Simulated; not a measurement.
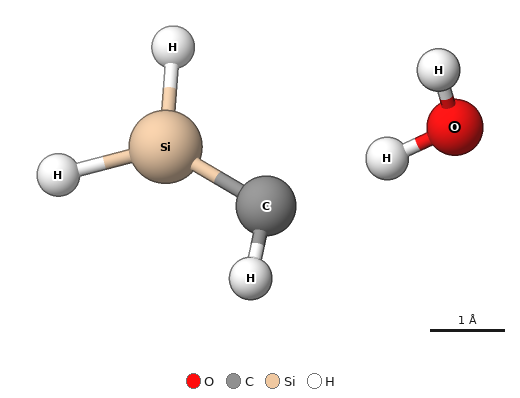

Fig. 1: The input geometry (ball-and-stick view, seen at a tilt). Bond lengths as drawn: C–H 1.10 Å, C–Si 1.71 Å, H–O 0.96 to 1.03 Å and H–Si 1.50 to 1.52 Å.

## Single-point calculation of CH5OSi (charge −1)

CH5OSi, charge −1, computed with RKS B3LYP-D4/def2-TZVPPD.

The geometry comes from this level: PBE0-D4/def2-TZVPD.

Input file
```yaml
crystal:
  periodic: [false, false, false]
  atoms:
    - {symbol: O, position_ang: [-2.118308, -0.157663, -2.232356]}
    - {symbol: C, position_ang: [0.053640, 0.457741, -0.559475]}
    - {symbol: Si, position_ang: [0.529904, -0.402595, 0.836192]}
    - {symbol: H, position_ang: [-2.806784, -0.187373, -1.564375]}
    - {symbol: H, position_ang: [0.601359, 1.397224, -0.721971]}
    - {symbol: H, position_ang: [1.575051, -0.133695, 1.902287]}
    - {symbol: H, position_ang: [-1.285094, 0.045737, -1.663409]}
    - {symbol: H, position_ang: [-0.113965, -1.701552, 1.211479]}
basis:
  gaussian: {orbitals: "def2-TZVPPD.json"}
total_charge: -1
hamiltonian: {xc: {name: B3LYP}, dispersion: d4}
```

Hardware: 2 threads of Intel Xeon @ 2.50GHz, 31 GiB of memory available, shared host.

Launched with:
```bash
dft run in.yaml --threads 2 --pin off --events-out ev --progress --plain --max-ram 4352MiB
```

Log
```
Functional definition: B3LYP
  name "B3LYP"
  cite "Stephens, Devlin, Chabalowski & Frisch, J. Phys. Chem. 98, 11623 (1994) doi:10.1021/j100096a001"
  cite "Becke, Phys. Rev. A 38, 3098 (1988) doi:10.1103/PhysRevA.38.3098"
  cite "Lee, Yang & Parr, Phys. Rev. B 37, 785 (1988) doi:10.1103/PhysRevB.37.785"
  cite "Vosko, Wilk & Nusair, Can. J. Phys. 58, 1200 (1980) doi:10.1139/p80-159"
  parameter a0 = 0.2
  parameter ax = 0.72
  parameter ac = 0.81
  exchange = (1 - a0 - ax)*slater_x + ax*b88_x + a0*exact_x
  correlation = (1 - ac)*vwn_rpa_c + ac*lyp_c
968 factors; their error is unknown
mean field evaluation 1: about -11037.2587 eV, gradient 5.1e1 eV
mean field evaluation 2: about -10983.7064 eV, gradient 1.1e2 eV
mean field evaluation 4: about -11043.5850 eV, gradient 1.2e1 eV
mean field evaluation 8: about -11043.8443 eV, gradient 9.4e-2 eV
mean field evaluation 16: about -11043.8562 eV, gradient 3.5e-5 eV
mean field -11043.85616770 eV, -405.8542283683 hartree, gradient 3.5e-5 eV, S^2 0.000000; 0 other end points of the search recorded, 0 dependent functions left out
reference -11043.85646052 eV, -405.8542391294 hartree; 17, 17 occupied and 193, 193 virtual orbitals, 968 factors
Total energy: -11044.07262186 eV, -405.8621829122 hartree
```

Summary

- outcome: converged
- total energy: −11044.0726 eV
- mean-field energy: −11043.8565 eV
- dispersion energy: −0.2162 eV
- SCF solution under orbital rotations: stable
- wall time: 6 s (CPU time 11 s)
- peak memory: 0.41 GiB
